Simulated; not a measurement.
# Optical spectrum of PbI2 (model structure), level by level

Settings are changed, step by step, from a base run on PbI2 (model structure). The structure is a model built here, which may or may not match a known phase.

Main program and level: unnamed code; DFT, PBE, plane-wave PAW, default files, scalar-relativistic, independent-particle optical response without local fields.

## 1. Starting point

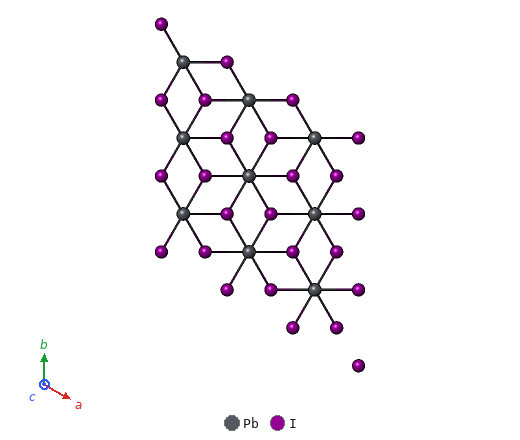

The starting structure, seen from above (lead dark grey, iodine purple). 3×3×1 cells are drawn. Bonds to atoms that aren't drawn are left out. Some periodic images of atoms are drawn too.

The cell holds 3 atoms: 1 Pb and 2 I. Its edges and angles: a = 4.373 Å, b = 4.373 Å, c = 30.989 Å, α = 90.0°, β = 90.0°, γ = 120.0°. All Ge replaced by Pb in a single layer of GeI2. Vacuum lies along c. The height across the vacuum is the one that the program set for its solve, not the one typed.

Structure file:

```cif
data_structure
_symmetry_space_group_name_H-M 'P 1'
_symmetry_Int_Tables_number 1
_cell_length_a 4.3728
_cell_length_b 4.3728
_cell_length_c 30.9892
_cell_angle_alpha 90.000
_cell_angle_beta 90.000
_cell_angle_gamma 120.000
_cell_volume 513.17
loop_
_atom_site_label
_atom_site_type_symbol
_atom_site_fract_x
_atom_site_fract_y
_atom_site_fract_z
_atom_site_occupancy
Pb1 Pb 0.33333 0.66667 0.31293 1
I2 I 0.00000 0.00000 0.37093 1
I3 I 0.66667 0.33333 0.25493 1
```

## 2. Relaxation

The structure was built or cut out here, so it is relaxed before any spectrum is computed.

This step: DFT, PBE, plane-wave PAW, default files, scalar-relativistic, relaxation.

input.yaml reads:

```yaml
crystal:
  lattice:
    - [4.3728191, 0.0, 0.0]
    - [-2.18640955, 3.78697243, 0.0]
    - [0.0, 0.0, 19.395]
  atoms:
    - { symbol: Pb, position: [0.33333333, 0.66666667, 0.5] }
    - { symbol: I, position: [0.0, 0.0, 0.59266836] }
    - { symbol: I, position: [0.66666667, 0.33333333, 0.40733164] }
  periodic: [true, true, false]
kpoints:
  mp_grid: { grid: [7, 7, 1] }
scf:
  occupations: { method: fermi_dirac, width: 0.05 }
hamiltonian:
  xc: pbe
  pseudopotentials: { kind: paw }
output:
  forces: true
  stress: true
relax:
  f_tol: 0.02
  max_steps: 50
  cell: {}
```

Run with:

```sh
$ dft run input.yaml --threads 4 --pin off --max-ram 8192MiB --backend cpu --events-out ev --progress --plain --runs-dir out
```

Numbers of over 12 decimals in the logs are rounded to 6 here.

Output:

```text
[...]
F+E_penalty+E_count = -26934.24001596 eV   max|allowed force component| = 6.430e-3 eV/Å   (the final SCF, on the basis selected at the relaxed cell)
  cell:  # Å, volume = 584.7355 Å³
    - [4.667767, 0, 0]
    - [-2.333883, 4.042404, 0]
    - [0, 0, 30.9892113688]
  atoms:
    - { symbol: Pb, position: [0.333333, 0.666667, 0.312931] }
    - { symbol: I, position: [3.2821911423767897e-19, 6.564382284753582e-19, 0.373097] }
    - { symbol: I, position: [0.666667, 0.333333, 0.252766] }
[key lines of the parts left out:]
SCF converged after 9 iterations
Free energy (F): -26934.240016 eV
Fermi energy:    -5.146670 eV
P = ½ c Tr σ = -0.0032 N/m
```

It took 11 s on 4 threads of Intel Xeon Platinum 8488C (Sapphire Rapids), shared host; peak memory 0.97 GiB; 40 s of CPU time.

With the open boundary the program solves in a cell lengthened to 31.0 Å along the normal; volumes below are of that cell.

Relaxation path:

```tsv
step	energy less that of the first step (eV)	largest force component (eV/Å)	volume (Å³)
1	0.0000	1.0032	513.17
2	-0.2516	0.0018	526.73
3	-0.2822	0.0202	543.18
4	-0.3115	0.0194	579.30
5	-0.3121	0.0064	584.74
6*	-0.3135	0.0064	584.74
```

Relaxation steps marked * repeat the geometry before them on a plane-wave basis chosen anew for their cell, so energy and pressure can jump there.

Forces are held to the 12 operations that the run works with; a distortion that breaks them can't arise in this run.

```tsv
cell as run	before	after	change
a (Å)	4.373	4.668	+6.7 %
b (Å)	4.373	4.668	+6.7 %
```

The atoms that moved most (Å, along periodic axes as changes of fractional coordinates times the final cell, across vacuum about the mean position):

```tsv
atom	dx	dy	dz	length
I3	0.000	0.000	-0.067	0.067
I2	0.000	0.000	0.067	0.067
```

Final coordinates:

```xyz
3
Lattice="4.6678 0.0000 0.0000 -2.3339 4.0424 0.0000 0.0000 0.0000 30.9892" Properties=species:S:1:pos:R:3
Pb    0.0000    2.6949    9.6975
I     0.0000    0.0000   11.5620
I     2.3339    1.3475    7.8330
```

The relaxation ends with a largest force component of 0.0064 eV/Å.

## 3. Spectrum

With the density converged, the vertical transitions are summed over the zone.

This step: DFT, PBE, plane-wave PAW, default files, scalar-relativistic, independent-particle optical response without local fields.

input.yaml reads:

```yaml
crystal:
  lattice:
    - [4.6677666308, 0.0, 0.0]
    - [-2.3338833154, 4.0424044812, 0.0]
    - [0.0, 0.0, 18.73]
  atoms:
    - { symbol: Pb, position: [0.3333333333, 0.6666666667, 0.5] }
    - { symbol: I, position: [0.0, 0.0, 0.5995449117] }
    - { symbol: I, position: [0.6666666667, 0.3333333333, 0.4004550883] }
kpoints:
  mp_grid: { grid: [7, 7, 1] }
scf:
  occupations: { method: fixed }
hamiltonian:
  xc: pbe
  pseudopotentials: { kind: paw }
output:
  optics:
    e_range: [0, 20]
    de: 0.05
    sigma: 0.1
    nscf_kmesh: { grid: [12, 12, 1] }
    bands: { spectra_wanted_up_to: 20 }
```

Output:

```text
[...]
Crystal: 3 atoms, lattice volume = 353.416 Å³
Basis set: ecut = 420 eV, 6873 PW (Γ)
Bands: 29, of which v1, the nominal top of the filled ones, is band 24 counted from 1 (23 counted from 0)
[...]
k-points: 8 of 49
[...]
SCF 1 converged in 9 iterations: F = -26934.240008 eV  dr2 = 3.62e-12
[...]
SCF converged after 9 iterations
Free energy (F): -26934.240008 eV
[...]
Fermi energy:    -2.464670 eV
[...]
(head of the table of spectra)
# eps_inf(xx yy zz) = 3.191620 3.191620 2.885071
# eps_inf_bands = all
# eps_inf_summed_bands(xx yy zz) = 3.170899 3.170899 2.864354
# eps_inf_completed(xx yy zz) = 3.191620 3.191620 2.885071
# k_sum = mesh_cells
# eps2_relative_error = 0.0011
# eps_inf_relative_error = 0.0038
# f_sum_n_eff(xx yy zz) = 35.090422 35.090422 35.060078 of n_electrons = 48.000000
# f_sum_n_eff_momentum_only(xx yy zz) = 19.527168 19.527168 19.529297
# n_bands = 128
# n_bands_set_by = photon_energy
# valid_up_to_ev = 27.162847
# evaluated_top_ev = 72.250000
# all_electron_strengths = true
# band_completion = completed
# lanczos_steps = 7
# wanted_up_to_ev = 20.000000
# change_inside_cells = 0.0018 (estimated)
```

Run time: 32 s. Hardware: 4 threads; peak memory 1.8 GiB; 2 min of CPU time.

This step gave:

* static polarisability along x: 3.267 Å
* onset (0.5 % absorbance, or the direct gap if higher): 2.918 eV
* strongest absorbance peak: 3.933 eV
* peak absorbance: 24.37 %
* least direct gap on the mesh: 2.879 eV
* bands summed: 128
* spectra valid up to: 27.16 eV
* program's estimate of the k-sum error in Im epsilon: 0.11 %
* electrons in the f-sum: 35.09

The absorbance of the free sheet, E ∥ x or y has structure finer than the step of the table below, so its rows give means over 1 eV, whole bins alone (the curve runs from 0 to 20 eV). Peaks (eV: height): 4.0: 24.3, 7.5: 16.2, 19.9: 7.84.

The absorbance of the free sheet, E ∥ x or y by photon energy; means over each step:

```tsv
photon energy (eV)	absorbance of the free sheet, E ∥ x or y (%)
2	0
3	3.52
4	19.6
5	9.78
6	1.81
7	5.22
8	11.1
9	7.28
10	7.98
11	7.38
12	4.41
13	3.12
14	3.04
15	4.08
16	2.41
17	1.73
18	1.41
19	2.57
```

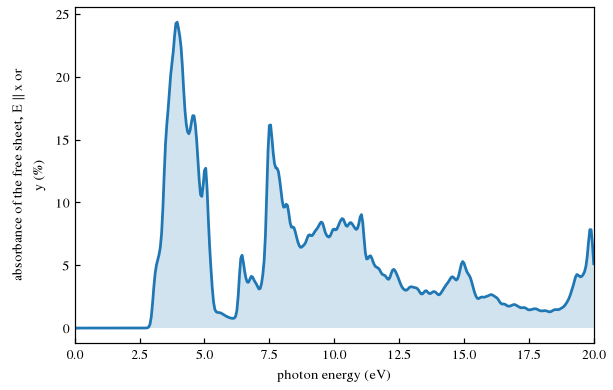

Absorbance of the free sheet, E ∥ x or y, plotted against photon energy.

## 4. Spin-orbit coupling

Does spin-orbit coupling matter here? It needs spinor wave functions, so it costs several times more.

This step: DFT, PBE, plane-wave PAW, default files, with spin-orbit coupling, independent-particle optical response without local fields.

Changes to input.yaml since step 3:

```diff
@@ -15,3 +15,6 @@
   xc: pbe
-  pseudopotentials: { kind: paw }
+  pseudopotentials: { kind: paw_fr }
+magnetization:
+  noncollinear: true
+  spin_orbit: true
 output:
```

Output:

```text
[...]
Crystal: 3 atoms, lattice volume = 353.416 Å³
Basis set: ecut = 420 eV, 6873 PW (Γ)
Bands: 58, of which v1, the nominal top of the filled ones, is band 48 counted from 1 (47 counted from 0)
[...]
k-points: 8 of 49
[...]
SCF 1 converged in 11 iterations: F = -26978.811340 eV  dr2 = 1.04e-12
[...]
SCF converged after 11 iterations
Magnetization: |M| = 0.0000 μB,  M = (+0.0000, +0.0000, +0.0000) μB
[...]
Free energy (F): -26978.811340 eV
[...]
Fermi energy:    -2.334440 eV
[...]
(head of the table of spectra)
# eps_inf(xx yy zz) = 3.551477 3.551477 3.050455
# eps_inf_bands = all
# eps_inf_summed_bands(xx yy zz) = 3.530587 3.530587 3.029562
# eps_inf_completed(xx yy zz) = 3.551477 3.551477 3.050455
# k_sum = mesh_cells
# eps2_relative_error = 0.0007
# eps_inf_relative_error = 0.0040
# f_sum_n_eff(xx yy zz) = 34.986323 34.986323 34.958214 of n_electrons = 48.000000
# f_sum_n_eff_momentum_only(xx yy zz) = 19.514470 19.514470 19.520103
# n_bands = 256
# n_bands_set_by = photon_energy
# valid_up_to_ev = 26.988787
# evaluated_top_ev = 73.100000
# all_electron_strengths = true
# band_completion = completed
# lanczos_steps = 5
# wanted_up_to_ev = 20.000000
# change_inside_cells = 0.0003 (estimated)
```

Wall time 6.2 min (4 threads); peak memory 4.4 GiB.

Read-outs, printed or worked out from the files:

```
static polarisability along x                         : 3.803 Å
onset (0.5 % absorbance, or the direct gap if higher) : 2.001 eV
strongest absorbance peak                             : 3.152 eV
peak absorbance                                       : 15.35 %
least direct gap on the mesh                          : 2.001 eV
bands summed                                          : 256
spectra valid up to                                   : 26.99 eV
program's estimate of the k-sum error in Im epsilon   : 0.07 %
electrons in the f-sum                                : 34.99
```

The absorbance of the free sheet has structure finer than the step of the table below, so its rows give means over 1 eV, whole bins alone (the curve runs from 0 to 20 eV). Peaks (eV: height): base run 4.0: 24.3, 7.5: 16.2, 19.9: 7.84; spin-orbit coupling 3.1: 15.4, 4.5: 13.4, 6.3: 5.79, 7.2: 10.4, 8.0: 12.3, 19.2: 5.33.

The runs together. Absorbance of the free sheet against photon energy; means over each step:

```tsv
photon energy (eV)	base run (%)	spin-orbit coupling (%)
1	0	0
2	0	2.58
3	3.52	9.29
4	19.6	10.4
5	9.78	10.1
6	1.81	4.85
7	5.22	6.68
8	11.1	9.42
9	7.28	7.80
10	7.98	7.74
11	7.38	7.17
12	4.41	4.49
13	3.12	3.40
14	3.04	3.46
15	4.08	3.65
16	2.41	2.66
17	1.73	1.89
18	1.41	1.78
19	2.57	3.82
```

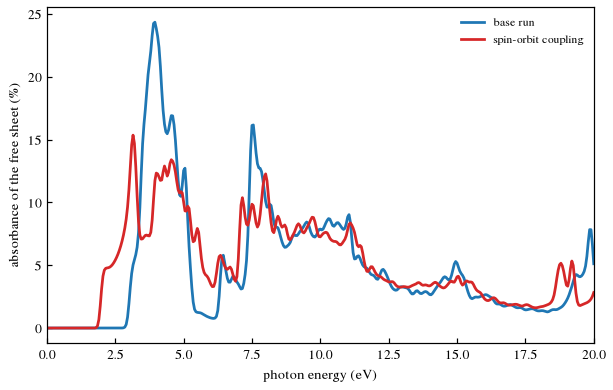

Absorbance of the free sheet against photon energy.

The static polarisability goes from 3.27 to 3.80 Å, the least direct gap goes from 2.88 to 2.00 eV, the onset goes from 2.92 to 2.00 eV and the strongest peak, at 3.93 eV before, now lies at 3.15 eV, at 12 times the base run's time.

## 5. One more variant

In this try the input is made faulty on purpose, to show what that does.

This step: DFT, PBE, plane-wave PAW, default files, scalar-relativistic, independent-particle optical response without local fields.

input.yaml, the sections that differ from step 4:

```yaml
scf:
  occupations: { method: fixed }
  n_extra_bands: 2
  max_iter: 60
hamiltonian:
  xc: pbe
  pseudopotentials: { kind: paw }
output:
  optics:
    e_range: [0, 20]
    de: 0.05
    sigma: 0.1
    nscf_kmesh: { grid: [12, 12, 1] }
    bands: scf
# crystal, kpoints: as in step 4
# magnetization: removed
```

Output:

```text
[...]
Crystal: 3 atoms, lattice volume = 353.416 Å³
Basis set: ecut = 420 eV, 6873 PW (Γ)
Bands: 26, of which v1, the nominal top of the filled ones, is band 24 counted from 1 (23 counted from 0)
Symmetry: 12 space group operations
[...]
k-points: 8 of 49
[...]
SCF iter   1: F=—  HF=-26934.239967 eV  |F-HF|=—  |Δ(HF+E_count)|=         —  Δρ=5.38e-4  dr2=3.47e-3  ethr=1.77e-3  ⟨swp⟩=5.5  Hψ=801  notcnv=0
[...]
SCF iter   9: F=-26934.240008 eV  HF=-26934.240008 eV  |F-HF|=1.46e-11  |Δ(HF+E_count)|=  2.18e-11  Δρ=2.77e-8  dr2=3.90e-12  ethr=1.00e-12  ⟨swp⟩=4.2  Hψ=667  notcnv=0
SCF 1 converged in 9 iterations: F = -26934.240008 eV  dr2 = 3.90e-12
[...]
NSCF: frozen V_eff on 19 k-points
[...]
SCF converged after 9 iterations
Free energy (F): -26934.240008 eV
[...]
Internal energy: -26934.240008 eV  (E = F + TS)
E sigma→0 (E₀):  -26934.240008 eV
Fermi energy:    -2.464669 eV
[...]
--- Band table (eV; the first three rows and the last of 8) ---
  k-point 0: bands = [... 20 lower, -3.1842, -2.9583, -2.9583, -2.8183, 0.0641, 1.0019]
  k-point 1: bands = [... 20 lower, -3.3947, -3.2447, -2.9226, -2.4983, 0.4907, 1.0285]
  k-point 2: bands = [... 20 lower, -3.7545, -3.1905, -2.9676, -2.6299, 0.7253, 1.4810]
  k-point 7: bands = [... 20 lower, -4.2517, -3.3126, -3.1312, -2.5455, 1.4379, 1.5847]
```

It took 12 s on 4 threads; peak memory 0.91 GiB; 42 s of CPU time.

The run finished. A setting was moved off its sound value on purpose, so it serves as a test and not as the result.

The fault put into the input: too few empty bands for the window (output.optics.bands = "scf" and scf.n_extra_bands = 2).

The base run's input doesn't have this fault.

The static polarisability goes from 3.27 to 2.04 Å, the least direct gap stays at 2.88 eV and the onset stays at 2.92 eV, in 37 % of the base run's time.

The runs together. Absorbance of the free sheet against photon energy; read off at these points:

```tsv
photon energy (eV)	sound run (%)	this run (%)
2.0	0	0
3.0	1.95	1.97
4.0	23.8	-
5.0	12.5	-
6.0	0.802	-
7.0	3.51	-
7.6	15.1	-
8.0	10.1	-
9.0	7.36	-
10.0	7.88	-
11.0	8.84	-
12.0	4.07	-
13.0	3.28	-
14.0	2.66	-
15.0	5.17	-
16.0	2.63	-
17.0	1.83	-
18.0	1.36	-
19.0	2.17	-
19.8	6.86	-
20.0	5.12	-
```

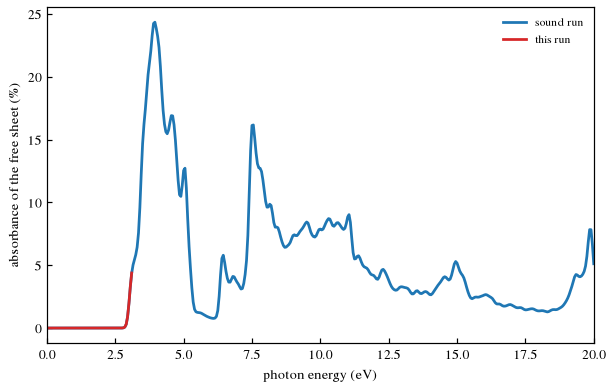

Absorbance of the free sheet, plotted against photon energy.

## 6. Settings drawn wide

The geometry of step 3 again, with the dispersion term changed.

A run with unusual but legal settings.

Changes to input.yaml since step 5:

```diff
@@ -13,4 +13,2 @@
   occupations: { method: fixed }
-  n_extra_bands: 2
-  max_iter: 60
 hamiltonian:
@@ -18,2 +16,3 @@
   pseudopotentials: { kind: paw }
+  dispersion: d3bj
 output:
@@ -24,2 +23,2 @@
     nscf_kmesh: { grid: [12, 12, 1] }
-    bands: scf
+    bands: { spectra_wanted_up_to: 20 }
```

At fixed geometry an added dispersion term changes energy, forces and stress only.

Output:

```text
[...]
Crystal: 3 atoms, lattice volume = 353.416 Å³
Basis set: ecut = 420 eV, 6873 PW (Γ)
Bands: 29, of which v1, the nominal top of the filled ones, is band 24 counted from 1 (23 counted from 0)
[...]
k-points: 8 of 49
[...]
SCF 1 converged in 9 iterations: F = -26934.859882 eV  dr2 = 3.62e-12
[...]
SCF converged after 9 iterations
Free energy (F): -26934.859882 eV
[...]
Fermi energy:    -2.464670 eV
[...]
(head of the table of spectra)
# eps_inf(xx yy zz) = 3.191620 3.191620 2.885071
# eps_inf_bands = all
# eps_inf_summed_bands(xx yy zz) = 3.170899 3.170899 2.864354
# eps_inf_completed(xx yy zz) = 3.191620 3.191620 2.885071
# k_sum = mesh_cells
# eps2_relative_error = 0.0011
# eps_inf_relative_error = 0.0038
# f_sum_n_eff(xx yy zz) = 35.090422 35.090422 35.060078 of n_electrons = 48.000000
# f_sum_n_eff_momentum_only(xx yy zz) = 19.527168 19.527168 19.529297
# n_bands = 128
# n_bands_set_by = photon_energy
# valid_up_to_ev = 27.162847
# evaluated_top_ev = 72.250000
# all_electron_strengths = true
# band_completion = completed
# lanczos_steps = 7
# wanted_up_to_ev = 20.000000
# change_inside_cells = 0.0018 (estimated)
```

It took 33 s on 4 threads; peak memory 1.8 GiB.

Numbers from this step:

* static polarisability along x: 3.267 Å
* onset (0.5 % absorbance, or the direct gap if higher): 2.918 eV
* strongest absorbance peak: 3.933 eV
* peak absorbance: 24.37 %
* least direct gap on the mesh: 2.879 eV
* bands summed: 128
* spectra valid up to: 27.16 eV
* program's estimate of the k-sum error in Im epsilon: 0.11 %
* electrons in the f-sum: 35.09

The absorbance of the free sheet has structure finer than the step of the table below, so its rows give means over 1 eV, whole bins alone (the curve runs from 0 to 20 eV). Peaks (eV: height): base run 4.0: 24.3, 7.5: 16.2, 19.9: 7.84; settings drawn wide 4.0: 24.3, 7.5: 16.2, 19.9: 7.84.

The runs together. The absorbance of the free sheet by photon energy; means over each step:

```tsv
photon energy (eV)	base run (%)	settings drawn wide (%)
2	0	0
3	3.52	3.52
4	19.6	19.6
5	9.78	9.78
6	1.81	1.81
7	5.22	5.22
8	11.1	11.1
9	7.28	7.28
10	7.98	7.98
11	7.38	7.38
12	4.41	4.41
13	3.12	3.12
14	3.04	3.04
15	4.08	4.08
16	2.41	2.41
17	1.73	1.73
18	1.41	1.41
19	2.57	2.57
```

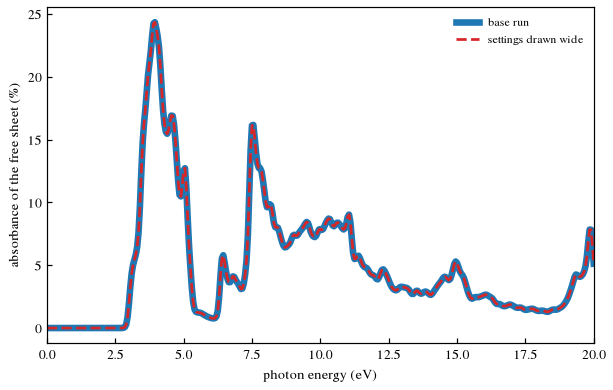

Absorbance of the free sheet against photon energy.

The static polarisability stays at 3.27 Å, the least direct gap stays at 2.88 eV, the onset stays at 2.92 eV and the strongest peak stays at 3.93 eV, at about the same cost.

## 7. Functional PBEsol

Another local or semilocal functional on the same cell shows how much of the result is the choice of functional.

This step: DFT, PBEsol, plane-wave PAW, default files, scalar-relativistic, independent-particle optical response without local fields.

Changes to input.yaml since step 6:

```diff
@@ -14,5 +14,4 @@
 hamiltonian:
-  xc: pbe
+  xc: pbesol
   pseudopotentials: { kind: paw }
-  dispersion: d3bj
 output:
```

Output:

```text
[...]
Crystal: 3 atoms, lattice volume = 353.416 Å³
Basis set: ecut = 420 eV, 6873 PW (Γ)
Bands: 29, of which v1, the nominal top of the filled ones, is band 24 counted from 1 (23 counted from 0)
[...]
k-points: 8 of 49
[...]
SCF 1 converged in 9 iterations: F = -26621.284893 eV  dr2 = 6.05e-12
[...]
SCF converged after 9 iterations
Free energy (F): -26621.284893 eV
[...]
Fermi energy:    -2.527708 eV
[...]
(head of the table of spectra)
# eps_inf(xx yy zz) = 3.252626 3.252626 2.918656
# eps_inf_bands = all
# eps_inf_summed_bands(xx yy zz) = 3.231934 3.231934 2.897950
# eps_inf_completed(xx yy zz) = 3.252626 3.252626 2.918656
# k_sum = mesh_cells
# eps2_relative_error = 0.0012
# eps_inf_relative_error = 0.0038
# f_sum_n_eff(xx yy zz) = 35.181465 35.181465 35.139894 of n_electrons = 48.000000
# f_sum_n_eff_momentum_only(xx yy zz) = 19.549892 19.549892 19.548551
# n_bands = 128
# n_bands_set_by = photon_energy
# valid_up_to_ev = 27.205885
# evaluated_top_ev = 72.200000
# all_electron_strengths = true
# band_completion = completed
# lanczos_steps = 7
# wanted_up_to_ev = 20.000000
# change_inside_cells = 0.0016 (estimated)
```

Wall time 33 s (4 threads); peak memory 1.8 GiB.

Read-outs, printed or worked out from the files:

```
static polarisability along x                         : 3.358 Å
onset (0.5 % absorbance, or the direct gap if higher) : 2.840 eV
strongest absorbance peak                             : 3.862 eV
peak absorbance                                       : 24.04 %
least direct gap on the mesh                          : 2.799 eV
spectra valid up to                                   : 27.21 eV
program's estimate of the k-sum error in Im epsilon   : 0.12 %
electrons in the f-sum                                : 35.18
```

The absorbance of the free sheet has structure finer than the step of the table below, so its rows give means over 1 eV, whole bins alone (the curve runs from 0 to 20 eV). Peaks (eV: height): base run 4.0: 24.3, 7.5: 16.2, 19.9: 7.84; functional PBEsol 3.9: 24.0, 6.3: 6.54, 7.5: 17.0, 19.8: 7.95.

The runs together. The absorbance of the free sheet by photon energy; means over each step:

```tsv
photon energy (eV)	base run (%)	functional PBEsol (%)
2	0	0
3	3.52	4.46
4	19.6	19.6
5	9.78	9.13
6	1.81	2.22
7	5.22	5.98
8	11.1	10.3
9	7.28	7.16
10	7.98	7.75
11	7.38	7.21
12	4.41	4.27
13	3.12	3.07
14	3.04	2.96
15	4.08	4.10
16	2.41	2.40
17	1.73	1.73
18	1.41	1.44
19	2.57	2.89
```

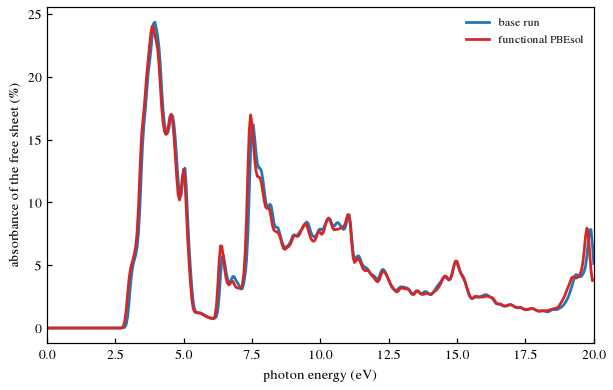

Absorbance of the free sheet against photon energy.

The static polarisability goes from 3.27 to 3.36 Å, the least direct gap goes from 2.88 to 2.80 eV, the onset goes from 2.92 to 2.84 eV and the strongest peak goes from 3.93 to 3.86 eV, at about the same cost.

[end of part 1 of 2]

[Logs are printed without paths, hosts, clocks, repeated set-up lines and the standing remarks that a program may print on its own settings, such as how far it seeks lower states.]

[Hosts, paths, dates, database ids (printed as entryN), source tags and the programs' standing remarks are cut or masked in the printed files.]
